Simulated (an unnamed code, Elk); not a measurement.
# Polarisability and absorbance of two-dimensional HfS2 (model structure)

Aim: how much light one layer of HfS2 (model structure) absorbs, and at which energies. The cell was made here by substitution or stacking, whether or not such a phase is known. The cell is first relaxed with the unnamed code.

Main program and level: Elk 11.2.3 (patched build); DFT, PBE, all-electron APW+lo, Dirac cores, scalar-relativistic bands, independent-particle optical response without local fields.

### Step 1. Starting point

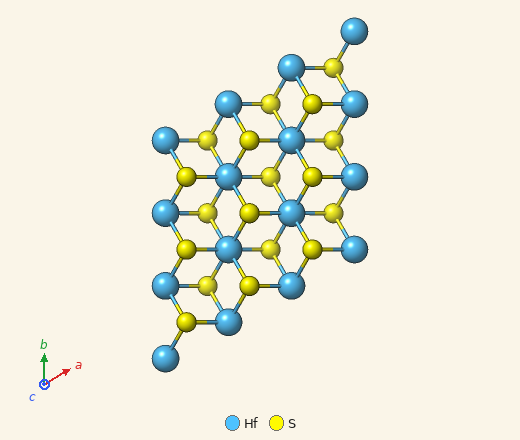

The starting structure, seen from above (hafnium blue, sulfur yellow). 3×3×1 cells are drawn. Some periodic images of atoms are drawn too.

The cell holds 3 atoms: 1 Hf and 2 S. Cell: a = 3.549 Å, b = 3.549 Å, c = 29.615 Å, α = 90.0°, β = 90.0°, γ = 60.0°. All Ti replaced by Hf in a single layer of TiS2. Vacuum lies along c. The height across the vacuum is the one that the program set for its solve, not the one typed.

### Step 2. Relaxation

Spectra hang on bond lengths, so the cell is first brought to its minimum.

This step: DFT, PBE, plane-wave PAW, default files, scalar-relativistic, relaxation (unnamed code).

File input.yaml:

```yaml
crystal:
  lattice:
    - [3.5494547569, 1.8e-09, 0.0]
    - [1.77486281, 3.0738397936, 0.0]
    - [0.0, 0.0, 18.80506101]
  atoms:
    - { symbol: Hf, position: [0.0, 0.0, 0.50008804] }
    - { symbol: S, position: [0.33278501, 0.33278501, 0.57730387] }
    - { symbol: S, position: [0.66604039, 0.66604039, 0.42269613] }
  periodic: [true, true, false]
kpoints:
  mp_grid: { grid: [7, 7, 1] }
scf:
  occupations: { method: fermi_dirac, width: 0.05 }
hamiltonian:
  xc: pbe
output:
  forces: true
  stress: true
relax:
  f_tol: 0.02
  max_steps: 50
  cell: {}
```

On the command line:

```
> dft run input.yaml --threads 4 --pin off --max-ram 8192MiB --backend cpu --events-out ev --progress --plain --runs-dir out
```

Numbers of over 12 decimals in the logs are rounded to 6 here.

The log of the run:

```text
Warning: crystal.periodic: the lattice vector that does not repeat stood 0.000° off the slab's normal, 18.805 Å along it as the deck builds it. The run solves the slab on a vector along the normal, 29.615 Å long, with every atom where it was (on the deck's vector they left 15.90 Å outside them, and the widest stretch free of ions among them is 1.46 Å). A fractional position that the run reports is one of the run's ce [...]
crystal.periodic: the lattice vector that does not repeat stood 0.000° off the slab's normal, 18.805 Å along it as the deck builds it. The run solves the slab on a vector along the normal, 29.615 Å long, with every atom where it was (on the deck's vector they left 15.90 Å outside them, and the widest stretch free of ions among them is 1.46 Å). A fractional position that the run reports is one of the run's cell, which [...]
Engine: dft, aarch64-unknown-linux-gnu
Pseudopotentials: kind: paw
Pseudopotential: Hf, paw, valence charge 26, recommended cutoff 420 eV (normal), Hf.paw
Pseudopotential: S, paw, valence charge 6, recommended cutoff 420 eV (normal), S.paw
Functional definition: PBE
  parameter kappa = 0.804
  parameter beta = 0.066725
  exchange = pbe_x(kappa = kappa, mu = beta*pi^2/3)
  correlation = pbe_c(beta = beta)
Crystal: 3 atoms, lattice volume = 323.111 Å³
Basis set: ecut = 420 eV, 6273 PW (Γ), exchange–correlation on 48×48×400 points (8 copies of the dense FFT grid, shifted against one another)
Bands: 23, of which v1, the nominal top of the filled ones, is band 19 counted from 1 (18 counted from 0)
Symmetry: 2 space group operations
Space group: Cm (ITA 8), of the structure as read, at distance tolerance 6.9e-5 Å
k-points: 16 of 49 (time reversal used)
Non-local potential: Hf, projectors of the file, l = 0: 3, l = 1: 2, l = 2: 2, l = 3: 3
Non-local potential: S, projectors of the file, l = 0: 2, l = 1: 2, l = 2: 2
PAW form: soft (Blöchl's): semilocal exchange-correlation on the pseudo side does not see the compensation charge
PAW one-centre angular grid: Hf, 590 points (default); XC on 64 Gauss nodes
PAW one-centre angular grid: S, 110 points (default); XC on 64 Gauss nodes
Initial density: superposition of atomic densities (neutral atoms: chi_scale 0, normalization atom), corrected by the library's trained network
Initial wavefunctions: pseudopotential atomic-orbital guess
Functional: x = pbe(κ = 0.804, μ = 0.219515), c = pbe(β = 0.066725)
SCF iter   1: F=—  HF=-17530.123924 eV  |F-HF|=—  |Δ(HF+E_count)|=         —  Δρ=6.92e-4  dr2=3.11e-3  ethr=1.77e-3  ⟨swp⟩=13.6  Hψ=2831  notcnv=0
preconditioner: auto → Resta (q_TF=auto, 1.910 Å⁻¹)  ε∞=1.9  [insulator: Δε(μ)=1.081 eV  Ē_g=11.773 eV  σ=0.050 eV  W_gap=1.00  n_scr=18 (ndim 8)  ℏωp=11.3 eV  f_vac=0.782  D(μ)=0.00/eV (n_scr^D=0)  ε∞_Penn≈1.9  vacuum switching on, ρ_ref=1.0e-2 e/Å³]
SCF iter   2: F=—  HF=-17530.123988 eV  |F-HF|=—  |Δ(HF+E_count)|=   6.43e-5  Δρ=4.45e-4  dr2=7.60e-4  ethr=8.19e-6  ⟨swp⟩=4.0  Hψ=1277  notcnv=0
SCF iter   3: F=—  HF=-17530.124171 eV  |F-HF|=—  |Δ(HF+E_count)|=   1.83e-4  Δρ=2.05e-4  dr2=1.30e-4  ethr=2.00e-6  ⟨swp⟩=2.8  Hψ=616  notcnv=0
SCF iter   4: F=—  HF=-17530.124393 eV  |F-HF|=—  |Δ(HF+E_count)|=   2.22e-4  Δρ=9.76e-5  dr2=4.33e-5  ethr=3.41e-7  ⟨swp⟩=3.2  Hψ=756  notcnv=0
SCF iter   5: F=—  HF=-17530.124426 eV  |F-HF|=—  |Δ(HF+E_count)|=   3.26e-5  Δρ=3.48e-5  dr2=1.85e-5  ethr=1.14e-7  ⟨swp⟩=3.9  Hψ=834  notcnv=0
SCF iter   6: F=—  HF=-17530.124434 eV  |F-HF|=—  |Δ(HF+E_count)|=   8.51e-6  Δρ=1.47e-5  dr2=9.42e-7  ethr=4.86e-8  ⟨swp⟩=2.5  Hψ=483  notcnv=0
SCF iter   7: F=-17530.124435 eV  HF=-17530.124435 eV  |F-HF|=7.79e-8  |Δ(HF+E_count)|=   6.87e-7  Δρ=6.08e-6  dr2=8.98e-8  ethr=2.63e-10  ⟨swp⟩=5.7  Hψ=2422  notcnv=0
SCF 1 converged in 7 iterations: F = -17530.124435 eV  dr2 = 8.98e-8
  greatest PAW one-centre occupation: 0.999 electrons in one spin orbital (limit 2), on the Hf atom at site 0 (counted from 0), in its partial waves of l = 0
relax step   1: F+E_penalty+E_count = -17530.12443526 eV  Δ(F+E_penalty+E_count) = +0.000e0 eV  max|allowed force component| = 5.073e-1 eV/Å  Δτ_max = 0.0000 Å  P = +4.195 N/m  Ω = 323.111 Å³  fix = [c, alpha, beta]  reactions: c +0.000 N/m; alpha -0.000, beta -0.000 N/m/rad  (7 SCF iters, dr2 threshold 1.00e-7 eV, accepted)
Crystal: 3 atoms, lattice volume = 341.360 Å³
Basis set: ecut = 420 eV, 6543 PW (Γ), exchange–correlation on 48×48×400 points (8 copies of the dense FFT grid, shifted against one another)
Initial density: handed on by an earlier stage of this run
Initial wavefunctions: those handed on with the density
iter 1 solved again at ethr=1.73e-4 eV; its pass at ethr=3.10e-3 eV (dr2=6.57e-2 eV) is discarded
SCF iter   1: F=—  HF=-17530.211779 eV  |F-HF|=—  |Δ(HF+E_count)|=         —  Δρ=2.05e-3  dr2=6.78e-2  ethr=1.73e-4  ⟨swp⟩=2.4  Hψ=2862  notcnv=0
preconditioner: auto → none  [insulator: Δε(μ)=1.323 eV  Ē_g=11.657 eV  σ=0.050 eV  W_gap=1.00  n_scr=16 (ndim 8)  ℏωp=11.0 eV  f_vac=0.782  D(μ)=0.00/eV (n_scr^D=0)  ε∞_Penn≈1.9]
SCF iter   2: F=—  HF=-17530.214816 eV  |F-HF|=—  |Δ(HF+E_count)|=   3.04e-3  Δρ=2.44e-3  dr2=8.67e-2  ethr=1.73e-4  ⟨swp⟩=4.5  Hψ=845  notcnv=0
SCF iter   3: F=—  HF=-17530.196914 eV  |F-HF|=—  |Δ(HF+E_count)|=   1.79e-2  Δρ=4.06e-4  dr2=8.73e-4  ethr=1.73e-4  ⟨swp⟩=3.1  Hψ=654  notcnv=0
SCF iter   4: F=—  HF=-17530.197540 eV  |F-HF|=—  |Δ(HF+E_count)|=   6.26e-4  Δρ=3.99e-4  dr2=5.02e-3  ethr=2.30e-6  ⟨swp⟩=3.8  Hψ=959  notcnv=0
SCF iter   5: F=—  HF=-17530.196987 eV  |F-HF|=—  |Δ(HF+E_count)|=   5.53e-4  Δρ=1.38e-4  dr2=1.55e-4  ethr=2.30e-6  ⟨swp⟩=3.4  Hψ=635  notcnv=0
SCF iter   6: F=—  HF=-17530.196959 eV  |F-HF|=—  |Δ(HF+E_count)|=   2.79e-5  Δρ=3.56e-5  dr2=3.89e-6  ethr=4.07e-7  ⟨swp⟩=3.7  Hψ=775  notcnv=0
SCF iter   7: F=—  HF=-17530.196959 eV  |F-HF|=—  |Δ(HF+E_count)|=   4.14e-7  Δρ=1.79e-5  dr2=5.33e-7  ethr=1.02e-8  ⟨swp⟩=3.0  Hψ=842  notcnv=0
SCF iter   8: F=-17530.196959 eV  HF=-17530.196959 eV  |F-HF|=4.28e-8  |Δ(HF+E_count)|=   1.10e-7  Δρ=6.02e-6  dr2=7.07e-8  ethr=7.89e-10  ⟨swp⟩=6.7  Hψ=1936  notcnv=0
SCF 2 converged in 8 iterations: F = -17530.196959 eV  dr2 = 7.07e-8
relax step   2: F+E_penalty+E_count = -17530.19695931 eV  Δ(F+E_penalty+E_count) = -7.252e-2 eV  max|allowed force component| = 2.185e-1 eV/Å  Δτ_max = 0.0132 Å  P = -0.352 N/m  Ω = 341.360 Å³  energy of the carried Pulay correction = -5.472e-4 eV  fix = [c, alpha, beta]  reactions: c -0.000 N/m; alpha +0.000, beta +0.000 N/m/rad  (8 SCF iters, dr2 threshold 3.00e-7 eV, accepted)
Crystal: 3 atoms, lattice volume = 345.082 Å³
Basis set: ecut = 420 eV, 6687 PW (Γ), exchange–correlation on 48×48×400 points (8 copies of the dense FFT grid, shifted against one another)
iter 1 solved again at ethr=1.47e-5 eV; its pass at ethr=3.10e-3 eV (dr2=5.59e-3 eV) is discarded
SCF iter   1: F=—  HF=-17530.199896 eV  |F-HF|=—  |Δ(HF+E_count)|=         —  Δρ=8.38e-4  dr2=6.02e-3  ethr=1.47e-5  ⟨swp⟩=3.1  Hψ=2806  notcnv=0
preconditioner: auto → none  [insulator: Δε(μ)=1.395 eV  Ē_g=11.672 eV  σ=0.050 eV  W_gap=1.00  n_scr=16 (ndim 8)  ℏωp=10.9 eV  f_vac=0.784  D(μ)=0.00/eV (n_scr^D=0)  ε∞_Penn≈1.9]
SCF iter   2: F=—  HF=-17530.199700 eV  |F-HF|=—  |Δ(HF+E_count)|=   1.96e-4  Δρ=6.53e-4  dr2=5.52e-3  ethr=1.47e-5  ⟨swp⟩=3.2  Hψ=782  notcnv=0
SCF iter   3: F=—  HF=-17530.198522 eV  |F-HF|=—  |Δ(HF+E_count)|=   1.18e-3  Δρ=2.54e-4  dr2=2.34e-4  ethr=1.45e-5  ⟨swp⟩=2.4  Hψ=520  notcnv=0
SCF iter   4: F=—  HF=-17530.198625 eV  |F-HF|=—  |Δ(HF+E_count)|=   1.03e-4  Δρ=1.37e-4  dr2=5.36e-4  ethr=6.16e-7  ⟨swp⟩=3.5  Hψ=827  notcnv=0
SCF iter   5: F=—  HF=-17530.198561 eV  |F-HF|=—  |Δ(HF+E_count)|=   6.38e-5  Δρ=4.93e-5  dr2=9.34e-6  ethr=6.16e-7  ⟨swp⟩=2.6  Hψ=479  notcnv=0
SCF iter   6: F=—  HF=-17530.198562 eV  |F-HF|=—  |Δ(HF+E_count)|=   1.33e-6  Δρ=2.39e-5  dr2=2.04e-6  ethr=2.46e-8  ⟨swp⟩=3.2  Hψ=875  notcnv=0
SCF iter   7: F=—  HF=-17530.198560 eV  |F-HF|=—  |Δ(HF+E_count)|=   2.15e-6  Δρ=7.70e-6  dr2=2.45e-7  ethr=7.89e-10  ⟨swp⟩=5.6  Hψ=2350  notcnv=0
SCF iter   8: F=-17530.198560 eV  HF=-17530.198560 eV  |F-HF|=2.52e-9  |Δ(HF+E_count)|=   1.99e-7  Δρ=1.14e-6  dr2=3.64e-9  ethr=6.46e-10  ⟨swp⟩=5.3  Hψ=1588  notcnv=0
SCF 3 converged in 8 iterations: F = -17530.198560 eV  dr2 = 3.64e-9
relax step   3: F+E_penalty+E_count = -17530.19855976 eV  Δ(F+E_penalty+E_count) = -1.600e-3 eV  max|allowed force component| = 1.222e-1 eV/Å  Δτ_max = 0.0382 Å  P = -0.096 N/m  Ω = 345.082 Å³  energy of the carried Pulay correction = -6.551e-4 eV  fix = [c, alpha, beta]  reactions: c -0.000 N/m; alpha +0.000, beta +0.000 N/m/rad  (8 SCF iters, dr2 threshold 3.00e-7 eV, accepted)
[...]
relax step   4: F+E_penalty+E_count = -17530.20104661 eV  Δ(F+E_penalty+E_count) = -2.487e-3 eV  max|allowed force component| = 7.850e-3 eV/Å  Δτ_max = 0.0164 Å  P = +0.002 N/m  Ω = 342.402 Å³  energy of the carried Pulay correction = -5.775e-4 eV  fix = [c, alpha, beta]  reactions: c +0.000 N/m; alpha -0.000, beta -0.000 N/m/rad  (7 SCF iters, dr2 threshold 3.00e-7 eV, accepted)
Basis set: ecut = 420 eV, 6591 PW (Γ), exchange–correlation on 50×50×400 points (8 copies of the dense FFT grid, shifted against one another)
Initial wavefunctions: pseudopotential atomic-orbital guess (no wavefunctions were taken with the density)
iter 1 solved again at ethr=7.87e-8 eV; its pass at ethr=3.10e-3 eV (dr2=2.99e-5 eV) is discarded
SCF iter   1: F=—  HF=-17530.201670 eV  |F-HF|=—  |Δ(HF+E_count)|=         —  Δρ=2.68e-5  dr2=3.28e-7  ethr=7.87e-8  ⟨swp⟩=6.4  Hψ=4682  notcnv=0
preconditioner: auto → none  [insulator: Δε(μ)=1.346 eV  Ē_g=11.672 eV  σ=0.050 eV  W_gap=1.00  n_scr=16 (ndim 8)  ℏωp=11.0 eV  f_vac=0.782  D(μ)=0.00/eV (n_scr^D=0)  ε∞_Penn≈1.9]
SCF iter   2: F=—  HF=-17530.201653 eV  |F-HF|=—  |Δ(HF+E_count)|=   1.71e-5  Δρ=1.63e-5  dr2=4.59e-7  ethr=8.64e-10  ⟨swp⟩=3.7  Hψ=1026  notcnv=0
SCF iter   3: F=—  HF=-17530.201654 eV  |F-HF|=—  |Δ(HF+E_count)|=   1.28e-6  Δρ=8.95e-6  dr2=2.12e-7  ethr=8.64e-10  ⟨swp⟩=2.5  Hψ=728  notcnv=0
SCF iter   4: F=—  HF=-17530.201655 eV  |F-HF|=—  |Δ(HF+E_count)|=   7.87e-7  Δρ=5.38e-6  dr2=2.00e-7  ethr=5.59e-10  ⟨swp⟩=2.9  Hψ=628  notcnv=0
SCF iter   5: F=—  HF=-17530.201655 eV  |F-HF|=—  |Δ(HF+E_count)|=   3.23e-7  Δρ=3.41e-6  dr2=6.05e-8  ethr=5.27e-10  ⟨swp⟩=2.4  Hψ=481  notcnv=0
SCF iter   6: F=—  HF=-17530.201655 eV  |F-HF|=—  |Δ(HF+E_count)|=   1.65e-7  Δρ=2.00e-6  dr2=1.28e-8  ethr=1.59e-10  ⟨swp⟩=2.8  Hψ=574  notcnv=0
SCF iter   7: F=—  HF=-17530.201655 eV  |F-HF|=—  |Δ(HF+E_count)|=   1.26e-7  Δρ=6.06e-7  dr2=4.78e-10  ethr=3.38e-11  ⟨swp⟩=2.8  Hψ=641  notcnv=0
SCF iter   8: F=-17530.201655 eV  HF=-17530.201655 eV  |F-HF|=2.74e-9  |Δ(HF+E_count)|=   2.85e-8  Δρ=1.22e-7  dr2=1.41e-11  ethr=1.00e-12  ⟨swp⟩=8.8  Hψ=3124  notcnv=0
SCF 5 converged in 8 iterations: F = -17530.201655 eV  dr2 = 1.41e-11
relax step   5: F+E_penalty+E_count = -17530.20165549 eV  Δ(F+E_penalty+E_count) = -6.089e-4 eV  max|allowed force component| = 7.485e-3 eV/Å  Δτ_max = 0.0000 Å  P = +0.004 N/m  Ω = 342.402 Å³  fix = [c, alpha, beta]  reactions: c +0.000 N/m; alpha -0.000, beta -0.000 N/m/rad  stress off target by 4.17e-3 N/m on what of the cell is left free  SCF on the basis re-selected at this cell (its energy is not comparable with the rows above)  (8 SCF iters)
basis re-selected at this cell: Δ(F+E_penalty+E_count) = -6.089e-4 eV, ΔP = +0.002 N/m vs the last step (what re-selecting the basis moved, of the pressure what is left beyond the Pulay correction that the steps carried, after the strain that the cell walked since its last selection, with what the two solves' SCF thresholds leave and, on support functions, any second-order correction that the steps lacked; it is no measure of the basis error at this ecutwfc). The dense FFT grid was sized anew with the basis: this SCF ran on 25×25×200 points, the steps before it on 24×24×200, so part of this shift can come from that change (see relax.cell in the input reference). [rest of the remark cut]
SCF converged after 8 iterations
Free energy (F): -17530.201655 eV
Harris-Foulkes:  -17530.201655 eV  (|F-HF|=2.74e-9)
Internal energy: -17530.201655 eV  (E = F + TS)
E sigma→0 (E₀):  -17530.201655 eV
Entropy (-TS):   -0.000000 eV (-0.000 meV/atom)
Fermi energy:    -5.763269 eV
--- Per-component energies (eV) ---
  E_band       = -791.607766
  E_kinetic    = 633.015978
  E_local      = -77680.351177  (includes V_loc(G=0)·N_el)
  E_nonlocal   = -1187.015415
  E_hartree    = 38233.573118
  E_xc         = -493.553859
  E_vxc        = -440.028406  (∫ρ·V_xc dr)
  E_paw        = -8127.188656  (= ΣΔE_a)
  E_vpaw       = 1415.625094  (= ΣTr[D̂ρ^β])
  E_aug_tail   = 0.000002  (compensation charges beyond the density's cutoff)
  E_ewald      = 31091.318356
  E_smearing   = -0.000000  (= −TS)
  E_closure    = 0.000000  (closes the sum)
  Σ components = -17530.201655   (vs F -17530.201655, Δ=0.00e0)
--- Forces (eV/Å), atoms counted from 1 ---
  atom   1  Hf    -0.00158637    -0.00091585    -0.00021681
  atom   2  S      0.00082525     0.00047644     0.00748478
  atom   3  S      0.00076120     0.00043946    -0.00726785
  max |Σ_I F_I| component: 1.16e-7 eV/Å
--- 2D stress c σ (N/m, compression-positive) ---
        0.004144       0.000046      -0.000000
        0.000046       0.004091      -0.000000
       -0.000000      -0.000000       0.000000
  P = ½ c Tr σ = 0.0041 N/m
--- Relaxed structure (4 steps of the walk, 4 accepted, 1 SCFs on fresh bases) ---
  F+E_penalty+E_count = -17530.20165549 eV   max|allowed force component| = 7.485e-3 eV/Å   (the final SCF, on the basis selected at the relaxed cell)
  cell:  # Å, volume = 342.4023 Å³
    - [3.653831, -8.080173456672245e-5, 0]
    - [1.826985, 3.164271, 0]
    - [0, 0, 29.614816]
  atoms:
    - { symbol: Hf, position: [-0.000334019, -0.000334019, 0.317513] }
    - { symbol: S, position: [0.332912, 0.332912, 0.366288] }
    - { symbol: S, position: [0.666247, 0.666247, 0.268738] }
```

It took 15 s on 4 threads of Arm Neoverse V2, shared host; peak memory 0.66 GiB; 45 s of CPU time.

With the open boundary the program solves in a cell lengthened to 29.6 Å along the normal; volumes below are of that cell.

The steps of the relaxation:

| step | energy less that of the first step (eV) | largest force component (eV/Å) | volume (Å³) |
| --- | --- | --- | --- |
| 1 | 0.0000 | 0.5073 | 323.11 |
| 2 | -0.0725 | 0.2185 | 341.36 |
| 3 | -0.0741 | 0.1222 | 345.08 |
| 4 | -0.0766 | 0.0078 | 342.40 |
| 5* | -0.0772 | 0.0075 | 342.40 |

Relaxation steps marked * repeat the geometry before them on a plane-wave basis chosen anew for their cell, so energy and pressure can jump there.

The run keeps the 2 symmetry operations that it works with, so distortions that break them were not tested.

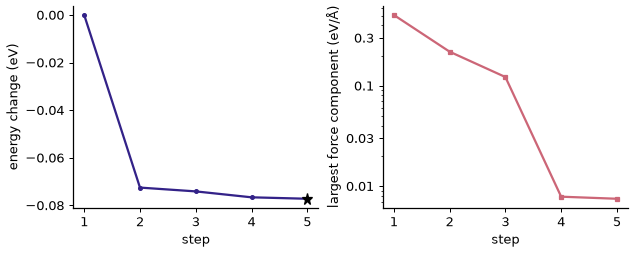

Energy and largest force along the relaxation. Stars mark steps on a basis chosen anew.

| cell as run | before | after | change |
| --- | --- | --- | --- |
| a (Å) | 3.549 | 3.654 | +2.9 % |
| b (Å) | 3.549 | 3.654 | +2.9 % |

The relaxed structure:

```xyz
3
Lattice="3.6538 -0.0001 0.0000 1.8270 3.1643 0.0000 0.0000 0.0000 29.6148" Properties=species:S:1:pos:R:3
Hf   -0.0018   -0.0011    9.4031
S     1.8246    1.0534   10.8475
S     3.6516    2.1081    7.9586
```

The relaxation ends with a largest force component of 0.0075 eV/Å.

[end of part 1 of 2]

[Machine, clock and banner lines and Python warnings are left out of the logs.]

[Logs are printed without paths, hosts, clocks, repeated set-up lines and the standing remarks that a program may print on its own settings, such as how far it seeks lower states.]

[Hosts, paths, dates, database ids (printed as entryN), source tags and the programs' standing remarks are cut or masked in the printed files.]
